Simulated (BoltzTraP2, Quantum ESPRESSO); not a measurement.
# Carriers in NiO2, part 4 of 6

How do electrons and holes move in NiO2? Find the band edges, their curvature and the transport coefficients against doping.

Quantum ESPRESSO 7.5; DFT PBEsol, scalar-relativistic, plane waves, PseudoDojo norm-conserving pseudopotentials.

So far, gap on the ground-state mesh (eV): step 2 (a first look on a coarse mesh) 0.935; step 3 (relaxing the structure) 0.932. The relaxed cell has a = 2.785, c = 4.777 Å (conventional setting).

### 6. Bands along a path

The levels are followed along a path through the zone.

A path through the symmetry points, for the eye.

bands.in

```
 &control
  verbosity = 'high'
    calculation='bands',
    prefix='x',
    outdir='./tmp',
    pseudo_dir='./pseudo',
 /
 &system
  nbnd = 24
    ibrav=0,
    nat=3,
    ntyp=2,
    ecutwfc=98.0,
    occupations='fixed',
 /
 &electrons
  diago_full_acc = .true.
  diago_thr_init = 1.0d-9
    conv_thr=1.0d-12,
    mixing_beta=0.7,
    electron_maxstep=100,
 /
ATOMIC_SPECIES
 Ni     58.6934  Ni.upf
 O      15.9990  O.upf
CELL_PARAMETERS angstrom
     2.785240992    0.000000000    0.000000000
    -1.392620497    2.412089455    0.000000000
     0.000000000    0.000000000    4.777265325
ATOMIC_POSITIONS crystal
 Ni     0.000000000   0.000000000   0.500000000
 O      0.666666667   0.333333333   0.694833100
 O      0.333333333   0.666666667   0.305166900
K_POINTS crystal
 75
   0.000000000  0.000000000  0.000000000 1
   0.062500000  0.000000000  0.000000000 1
   0.125000000  0.000000000  0.000000000 1
   0.187500000  0.000000000  0.000000000 1
   0.250000000  0.000000000  0.000000000 1
   0.312500000  0.000000000  0.000000000 1
   0.375000000  0.000000000  0.000000000 1
   0.437500000  0.000000000  0.000000000 1
      [... 67 more points cut here ...]
```

Run with:

```console
$ OMP_NUM_THREADS=1 mpirun -n 4 pw.x -nk 4 -in bands.in > bands.out
```

The log of the run:

```text
[banner, memory and clock lines left out]
Program PWSCF v.7.5

     Atomic positions and unit cell read from directory:
     ./tmp/x.save/

     Message from routine setup:
     using ibrav=0 with symmetry is DISCOURAGED, use correct ibrav instead

     G-vector sticks info

     bravais-lattice index     =            0
     lattice parameter (alat)  =       5.2633  a.u.
     unit-cell volume          =     216.5869 (a.u.)^3
     number of atoms/cell      =            3
     number of atomic types    =            2
     number of electrons       =        30.00
     number of Kohn-Sham states=           24
     kinetic-energy cutoff     =      98.0000  Ry
     charge density cutoff     =     392.0000  Ry
     Exchange-correlation= PBESOL
                           (   1   4  10   8   0   0   0)

     celldm(1)=   5.263343  celldm(2)=   0.000000  celldm(3)=   0.000000
     celldm(4)=   0.000000  celldm(5)=   0.000000  celldm(6)=   0.000000

     crystal axes: (cart. coord. in units of alat)
               a(1) = (   1.000000   0.000000   0.000000 )
               a(2) = (  -0.500000   0.866025   0.000000 )
               a(3) = (   0.000000   0.000000   1.715207 )

     reciprocal axes: (cart. coord. in units 2 pi/alat)
               b(1) = (  1.000000  0.577350 -0.000000 )
               b(2) = (  0.000000  1.154701  0.000000 )
               b(3) = (  0.000000 -0.000000  0.583020 )

     PseudoPot. # 1 for Ni read from file:
     ./pseudo/Ni.upf
     Pseudo is Norm-conserving + core correction, Zval = 18.0
     Using radial grid of 1356 points,  6 beta functions with:
                l(1) =   0
                l(2) =   0
                l(3) =   1
                l(4) =   1
                l(5) =   2
                l(6) =   2

     PseudoPot. # 2 for O  read from file:
     ./pseudo/O.upf
     Pseudo is Norm-conserving + core correction, Zval =  6.0
     Using radial grid of  936 points,  5 beta functions with:
                l(1) =   0
                l(2) =   0
                l(3) =   1
                l(4) =   1
                l(5) =   2

     atomic species   valence    mass     pseudopotential
     Ni               18.00    58.69340     Ni( 1.00)
     O                 6.00    15.99900     O ( 1.00)

     12 Sym. Ops., with inversion, found

   Cartesian axes

     site n.     atom                  positions (alat units)
         1        Ni     tau(   1) = (   0.0000000   0.0000000   0.8576036  )
         2        O      tau(   2) = (   0.5000000   0.2886751   1.1917827  )
         3        O      tau(   3) = (  -0.0000000   0.5773503   0.5234245  )

   Crystallographic axes

     site n.     atom                  positions (cryst. coord.)
         1        Ni     tau(   1) = (  0.0000000  0.0000000  0.5000000  )
         2        O      tau(   2) = (  0.6666667  0.3333333  0.6948331  )
         3        O      tau(   3) = (  0.3333333  0.6666667  0.3051669  )

     number of k points=    75
                       cart. coord. in units 2pi/alat
        k(    1) = (   0.0000000   0.0000000   0.0000000), wk =   0.0266667
        k(    2) = (   0.0625000   0.0360844   0.0000000), wk =   0.0266667
        k(    3) = (   0.1250000   0.0721688   0.0000000), wk =   0.0266667
        k(    4) = (   0.1875000   0.1082532   0.0000000), wk =   0.0266667
        k(    5) = (   0.2500000   0.1443376   0.0000000), wk =   0.0266667
        k(    6) = (   0.3125000   0.1804220   0.0000000), wk =   0.0266667
        [...]

                       cryst. coord.
        k(    1) = (   0.0000000   0.0000000   0.0000000), wk =   0.0266667
        k(    2) = (   0.0625000   0.0000000   0.0000000), wk =   0.0266667
        k(    3) = (   0.1250000   0.0000000   0.0000000), wk =   0.0266667
        k(    4) = (   0.1875000  -0.0000000   0.0000000), wk =   0.0266667
        k(    5) = (   0.2500000   0.0000000   0.0000000), wk =   0.0266667
        k(    6) = (   0.3125000   0.0000000   0.0000000), wk =   0.0266667
        [...]

     Dense  grid:    28413 G-vectors     FFT dimensions: (  36,  36,  60)

     Dynamical RAM for                 wfc:       1.30 MB

     Dynamical RAM for     wfc (w. buffer):       1.30 MB

     Dynamical RAM for           str. fact:       0.87 MB

     Dynamical RAM for           local pot:       0.00 MB

     Dynamical RAM for          nlocal pot:       2.38 MB

     Dynamical RAM for                qrad:       3.18 MB

     Dynamical RAM for          rho,v,vnew:       3.08 MB

     Dynamical RAM for           G-vectors:       1.84 MB

     Dynamical RAM for          h,s,v(r/c):       0.11 MB

     Dynamical RAM for          <psi|beta>:       0.02 MB

     Dynamical RAM for                 psi:       2.60 MB

     Dynamical RAM for                hpsi:       2.60 MB

     Dynamical RAM for      wfcinit/wfcrot:       2.61 MB

     The potential is recalculated from file :
     ./tmp/x.save/charge-density

     Starting wfcs are   18 randomized atomic wfcs +    6 random wfcs

     Band Structure Calculation
     Davidson diagonalization with overlap

     Computing kpt #:     1  of    19 on this pool

     Computing kpt #:     2  of    19 on this pool

     Computing kpt #:     3  of    19 on this pool

     Computing kpt #:     4  of    19 on this pool

     Computing kpt #:     5  of    19 on this pool

     Computing kpt #:     6  of    19 on this pool

     Computing kpt #:     7  of    19 on this pool

     Computing kpt #:     8  of    19 on this pool

     Computing kpt #:     9  of    19 on this pool

     Computing kpt #:    10  of    19 on this pool

     Computing kpt #:    11  of    19 on this pool

     Computing kpt #:    12  of    19 on this pool

     Computing kpt #:    13  of    19 on this pool

     Computing kpt #:    14  of    19 on this pool

     Computing kpt #:    15  of    19 on this pool

     Computing kpt #:    16  of    19 on this pool

     Computing kpt #:    17  of    19 on this pool

     Computing kpt #:    18  of    19 on this pool

     Computing kpt #:    19  of    19 on this pool

     ethr =  1.00E-09,  avg # of iterations = 19.1

     End of band structure calculation

          k = 0.0000 0.0000 0.0000 (  3539 PWs)   bands (ev):

   -96.9675 -57.5454 -57.5454 -57.2719 -12.7667 -10.1789   1.1598   1.2456
     1.2456   4.8969   4.8969   5.8245   5.8245   6.0233   6.7282   9.2647
     9.2647  14.5989  18.0145  21.2042  26.7532  26.7532  29.7985  31.0630

          k = 0.0625 0.0361 0.0000 (  3551 PWs)   bands (ev):

   -96.9673 -57.5475 -57.5459 -57.2716 -12.7126 -10.1836   1.2159   1.2271
     1.2788   4.7005   4.7573   5.7592   5.9328   6.1050   6.7562   9.1328
     9.2321  14.7795  18.2148  21.2333  26.2651  26.8790  29.0814  31.2417

          k = 0.1250 0.0722 0.0000 (  3573 PWs)   bands (ev):

   -96.9667 -57.5536 -57.5474 -57.2708 -12.5545 -10.1981   1.1724   1.3740
     1.3933   4.1644   4.4743   5.6541   6.1150   6.2885   6.7785   8.7919
     9.1529  15.2752  18.7570  21.3137  25.2188  27.2234  27.8878  30.9151

          k = 0.1875 0.1083 0.0000 (  3580 PWs)   bands (ev):

   -96.9659 -57.5626 -57.5496 -57.2695 -12.3058 -10.2241   1.1239   1.5171
     1.6613   3.4428   4.1887   5.5790   6.2161   6.4239   6.7305   8.4061
     9.0741  15.9788  19.4977  21.4251  24.1148  26.7230  27.6814  29.2629

     [... levels at further points cut ...]
          k = 0.3333 0.5774 0.0000 (  3564 PWs)   bands (ev):

   -96.9618 -57.5841 -57.5841 -57.2630 -10.5961 -10.5961   1.2238   1.2238
     1.6733   3.4584   3.4584   4.1305   5.2249   6.3127   6.3127   8.3740
     8.3740  20.9093  21.8135  21.8135  22.4614  23.9723  24.7670  24.7670

     XML data file, pseudopotentials, collected wavefunctions
```

Run time: 9.7 s. Hardware: 4 MPI ranks of Arm Neoverse V2, shared host; peak memory 0.09 GiB; 38 s of CPU time.

Electronic bands along the path, in eV, zero at the Fermi or highest occupied level of the dense run; v1 is the highest filled band, c1 the lowest empty one:

```tsv
point	v4	v3	v2	v1	c1	c2
Γ	-1.23	-1.23	-1.03	-0.33	2.21	2.21
M	-2.20	-1.75	-1.68	-1.03	1.54	2.13
K	-2.93	-1.83	-0.74	-0.74	1.32	1.32
Γ	-1.23	-1.23	-1.03	-0.33	2.21	2.21
A	-2.06	-1.25	-1.25	-0.08	2.23	2.23
L	-1.76	-1.75	-1.70	-1.09	1.54	2.08
H	-3.10	-1.82	-0.81	-0.81	1.52	1.52
A	-2.06	-1.25	-1.25	-0.08	2.23	2.23
jump to L	-1.76	-1.75	-1.70	-1.09	1.54	2.08
M	-2.20	-1.75	-1.68	-1.03	1.54	2.13
jump to H	-3.10	-1.82	-0.81	-0.81	1.52	1.52
K	-2.93	-1.83	-0.74	-0.74	1.32	1.32
```

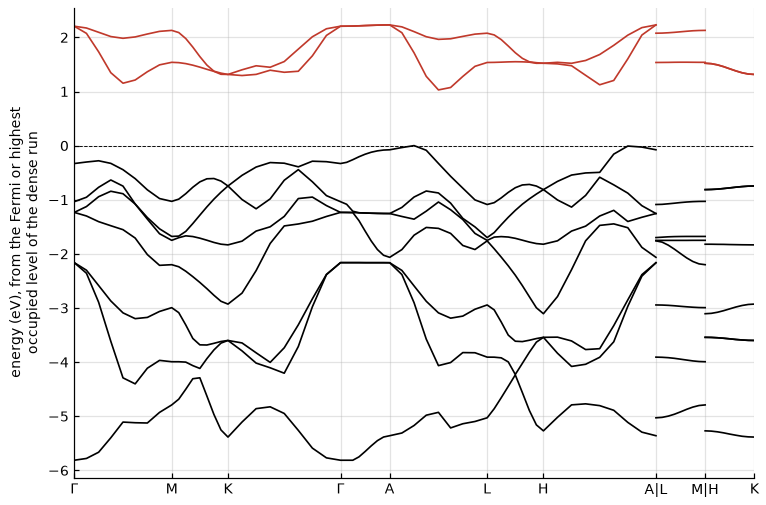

Electronic bands along the path; lines of filled and empty bands in two colours.

The path shows an indirect gap of 1.03 eV (valence top between A and L, conduction bottom between A and L). The least direct gap is 1.36 eV.

### 7. Search between mesh points

An extremum need not lie on a mesh point. Small steps around each candidate give slope and curvature, and a Newton step moves towards the true extremum.

bands.in: that of step 6 with these lines changed.

```diff
@@ -34,11 +34,11 @@
 K_POINTS crystal
- 75
-   0.000000000  0.000000000  0.000000000 1
-   0.062500000  0.000000000  0.000000000 1
-   0.125000000  0.000000000  0.000000000 1
-   0.187500000  0.000000000  0.000000000 1
-   0.250000000  0.000000000  0.000000000 1
-   0.312500000  0.000000000  0.000000000 1
-   0.375000000  0.000000000  0.000000000 1
-   0.437500000  0.000000000  0.000000000 1
-      [... 67 more points cut here ...]
+ 57
+   0.000000000  0.277777778 -0.250000000 1
+   0.032075015  0.261740270 -0.250000000 1
+   0.000000000  0.305555556 -0.250000000 1
+   0.000000000  0.277777778 -0.194984704 1
+   0.022680461  0.286079402 -0.250000000 1
+   0.022680461  0.246795692 -0.250000000 1
+   0.022680461  0.266437547 -0.211098311 1
+   0.022680461  0.266437547 -0.288901689 1
+      [... 49 more points cut here ...]
```

The log of the run:

```text
[banner, memory and clock lines left out]
Program PWSCF v.7.5

     Atomic positions and unit cell read from directory:
     ./tmp/x.save/

     Message from routine setup:
     using ibrav=0 with symmetry is DISCOURAGED, use correct ibrav instead

     G-vector sticks info

     bravais-lattice index     =            0
     lattice parameter (alat)  =       5.2633  a.u.
     unit-cell volume          =     216.5869 (a.u.)^3
     number of atoms/cell      =            3
     number of atomic types    =            2
     number of electrons       =        30.00
     number of Kohn-Sham states=           24
     kinetic-energy cutoff     =      98.0000  Ry
     charge density cutoff     =     392.0000  Ry
     Exchange-correlation= PBESOL
                           (   1   4  10   8   0   0   0)

     celldm(1)=   5.263343  celldm(2)=   0.000000  celldm(3)=   0.000000
     celldm(4)=   0.000000  celldm(5)=   0.000000  celldm(6)=   0.000000

     crystal axes: (cart. coord. in units of alat)
               a(1) = (   1.000000   0.000000   0.000000 )
               a(2) = (  -0.500000   0.866025   0.000000 )
               a(3) = (   0.000000   0.000000   1.715207 )

     reciprocal axes: (cart. coord. in units 2 pi/alat)
               b(1) = (  1.000000  0.577350 -0.000000 )
               b(2) = (  0.000000  1.154701  0.000000 )
               b(3) = (  0.000000 -0.000000  0.583020 )

     PseudoPot. # 1 for Ni read from file:
     ./pseudo/Ni.upf
     Pseudo is Norm-conserving + core correction, Zval = 18.0
     Using radial grid of 1356 points,  6 beta functions with:
                l(1) =   0
                l(2) =   0
                l(3) =   1
                l(4) =   1
                l(5) =   2
                l(6) =   2

     PseudoPot. # 2 for O  read from file:
     ./pseudo/O.upf
     Pseudo is Norm-conserving + core correction, Zval =  6.0
     Using radial grid of  936 points,  5 beta functions with:
                l(1) =   0
                l(2) =   0
                l(3) =   1
                l(4) =   1
                l(5) =   2

     atomic species   valence    mass     pseudopotential
     Ni               18.00    58.69340     Ni( 1.00)
     O                 6.00    15.99900     O ( 1.00)

     12 Sym. Ops., with inversion, found

   Cartesian axes

     site n.     atom                  positions (alat units)
         1        Ni     tau(   1) = (   0.0000000   0.0000000   0.8576036  )
         2        O      tau(   2) = (   0.5000000   0.2886751   1.1917827  )
         3        O      tau(   3) = (  -0.0000000   0.5773503   0.5234245  )

   Crystallographic axes

     site n.     atom                  positions (cryst. coord.)
         1        Ni     tau(   1) = (  0.0000000  0.0000000  0.5000000  )
         2        O      tau(   2) = (  0.6666667  0.3333333  0.6948331  )
         3        O      tau(   3) = (  0.3333333  0.6666667  0.3051669  )

     number of k points=    57
                       cart. coord. in units 2pi/alat
        k(    1) = (   0.0000000   0.3207501  -0.1457550), wk =   0.0350877
        k(    2) = (   0.0320750   0.3207501  -0.1457550), wk =   0.0350877
        k(    3) = (   0.0000000   0.3528252  -0.1457550), wk =   0.0350877
        k(    4) = (   0.0000000   0.3207501  -0.1136800), wk =   0.0350877
        k(    5) = (   0.0226805   0.3434306  -0.1457550), wk =   0.0350877
        k(    6) = (   0.0226805   0.2980697  -0.1457550), wk =   0.0350877
        [...]

                       cryst. coord.
        k(    1) = (   0.0000000   0.2777778  -0.2500000), wk =   0.0350877
        k(    2) = (   0.0320750   0.2617403  -0.2500000), wk =   0.0350877
        k(    3) = (   0.0000000   0.3055556  -0.2500000), wk =   0.0350877
        k(    4) = (   0.0000000   0.2777778  -0.1949847), wk =   0.0350877
        k(    5) = (   0.0226805   0.2860794  -0.2500000), wk =   0.0350877
        k(    6) = (   0.0226805   0.2467957  -0.2500000), wk =   0.0350877
        [...]

     Dense  grid:    28413 G-vectors     FFT dimensions: (  36,  36,  60)

     Dynamical RAM for                 wfc:       1.30 MB

     Dynamical RAM for     wfc (w. buffer):       1.30 MB

     Dynamical RAM for           str. fact:       0.87 MB

     Dynamical RAM for           local pot:       0.00 MB

     Dynamical RAM for          nlocal pot:       2.38 MB

     Dynamical RAM for                qrad:       3.18 MB

     Dynamical RAM for          rho,v,vnew:       3.08 MB

     Dynamical RAM for           G-vectors:       1.84 MB

     Dynamical RAM for          h,s,v(r/c):       0.11 MB

     Dynamical RAM for          <psi|beta>:       0.02 MB

     Dynamical RAM for                 psi:       2.60 MB

     Dynamical RAM for                hpsi:       2.60 MB

     Dynamical RAM for      wfcinit/wfcrot:       2.61 MB

     The potential is recalculated from file :
     ./tmp/x.save/charge-density

     Starting wfcs are   18 randomized atomic wfcs +    6 random wfcs

     Band Structure Calculation
     Davidson diagonalization with overlap

     Computing kpt #:     1  of    15 on this pool

     Computing kpt #:     2  of    15 on this pool

     Computing kpt #:     3  of    15 on this pool

     Computing kpt #:     4  of    15 on this pool

     Computing kpt #:     5  of    15 on this pool

     Computing kpt #:     6  of    15 on this pool

     Computing kpt #:     7  of    15 on this pool

     Computing kpt #:     8  of    15 on this pool

     Computing kpt #:     9  of    15 on this pool

     Computing kpt #:    10  of    15 on this pool

     Computing kpt #:    11  of    15 on this pool

     Computing kpt #:    12  of    15 on this pool

     Computing kpt #:    13  of    15 on this pool

     Computing kpt #:    14  of    15 on this pool

     Computing kpt #:    15  of    15 on this pool

     ethr =  1.00E-09,  avg # of iterations = 17.4

     End of band structure calculation

          k = 0.0000 0.3208-0.1458 (  3542 PWs)   bands (ev):

   -96.9645 -57.5780 -57.5533 -57.2673 -11.8103 -10.3189   0.9305   1.7443
     2.0331   2.7672   3.9196   5.4893   6.1120   6.1147   6.7243   7.9608
     9.0171  17.6641  19.7565  21.7657  23.1229  25.2169  26.4802  28.2081

          k = 0.0321 0.3208-0.1458 (  3543 PWs)   bands (ev):

   -96.9645 -57.5780 -57.5536 -57.2673 -11.8024 -10.3196   0.9379   1.7278
     2.0500   2.7760   3.8792   5.4963   6.0215   6.2018   6.7226   7.9745
     8.9968  17.6772  19.7859  21.7862  23.1149  25.2006  26.4314  28.2794

          k = 0.0000 0.3528-0.1458 (  3535 PWs)   bands (ev):

   -96.9641 -57.5826 -57.5544 -57.2666 -11.6540 -10.3410   0.8747   1.8070
     1.9107   2.8243   3.8844   5.4392   5.9863   6.0189   6.6326   7.9980
     9.0306  18.0060  19.8888  21.7427  22.9861  24.9285  26.1369  28.2652

          k = 0.0000 0.3208-0.1137 (  3545 PWs)   bands (ev):

   -96.9645 -57.5780 -57.5533 -57.2673 -11.8192 -10.3071   0.9612   1.7452
     2.0341   2.7058   3.9184   5.4807   6.1116   6.1364   6.7062   7.9974
     9.0227  17.5261  20.0209  21.6066  23.0424  25.4696  26.3817  28.2081

     [... levels at further points cut ...]
          k = 0.0000 0.1056-0.2688 (  3553 PWs)   bands (ev):

   -96.9671 -57.5499 -57.5465 -57.2713 -12.5867 -10.3061   1.1587   1.3197
     1.7952   4.4696   4.6276   5.2628   5.7162   6.0102   7.0472   8.9934
     9.2132  16.7425  17.2552  20.6338  25.8928  27.0134  28.0645  28.6599

     XML data file, pseudopotentials, collected wavefunctions
```

Wall time 7.7 s (4 MPI ranks); peak memory 0.09 GiB; 30 s of CPU time.

### 8. Locating the extrema

bands.in: that of step 7 with these lines changed.

```diff
@@ -35,10 +35,10 @@
  57
-   0.000000000  0.277777778 -0.250000000 1
-   0.032075015  0.261740270 -0.250000000 1
-   0.000000000  0.305555556 -0.250000000 1
-   0.000000000  0.277777778 -0.194984704 1
-   0.022680461  0.286079402 -0.250000000 1
-   0.022680461  0.246795692 -0.250000000 1
-   0.022680461  0.266437547 -0.211098311 1
-   0.022680461  0.266437547 -0.288901689 1
+   0.000000000  0.276877520 -0.306437463 1
+   0.010691672  0.271531684 -0.306437463 1
+   0.000000000  0.286136780 -0.306437463 1
+   0.000000000  0.276877520 -0.288099031 1
+   0.007560154  0.279644729 -0.306437463 1
+   0.007560154  0.266550158 -0.306437463 1
+   0.007560154  0.273097444 -0.293470233 1
+   0.007560154  0.273097444 -0.319404692 1
       [... 49 more points cut here ...]
```

The log of the run:

```text
[banner, memory and clock lines left out]
Program PWSCF v.7.5

     Atomic positions and unit cell read from directory:
     ./tmp/x.save/

     Message from routine setup:
     using ibrav=0 with symmetry is DISCOURAGED, use correct ibrav instead

     G-vector sticks info

     bravais-lattice index     =            0
     lattice parameter (alat)  =       5.2633  a.u.
     unit-cell volume          =     216.5869 (a.u.)^3
     number of atoms/cell      =            3
     number of atomic types    =            2
     number of electrons       =        30.00
[...]
9.0132  17.7878  19.4916  21.9584  23.2055  24.9433  26.6189  28.1985

          k = 0.0107 0.3197-0.1787 (  3541 PWs)   bands (ev):

[...]
k = 0.0000 0.3304-0.1787 (  3543 PWs)   bands (ev):

[...]
k = 0.0000 0.3197-0.1680 (  3541 PWs)   bands (ev):

[...]
[... levels at further points cut ...]
          k = 0.0000 0.1301-0.2737 (  3550 PWs)   bands (ev):

[...]
1.8500   4.2787   4.5272   5.3531   5.7021   6.0754   7.0581   8.8569
     9.1816  16.9012  17.3769  20.7898  25.5421  27.1322  27.8691  28.1995

     XML data file, pseudopotentials, collected wavefunctions
```

The job ended after 7.7 s (4 MPI ranks; peak memory 0.09 GiB; 30 s of CPU time).

[end of part 4 of 6]

[Launcher and loader lines and one remark on files are left out of these logs.]

[Logs are printed without paths, hosts, clocks, repeated set-up lines and the standing remarks that a program may print on its own settings, such as how far it seeks lower states.]

[Hosts, paths, dates, database ids (printed as entryN), source tags and the programs' standing remarks are cut or masked in the printed files.]
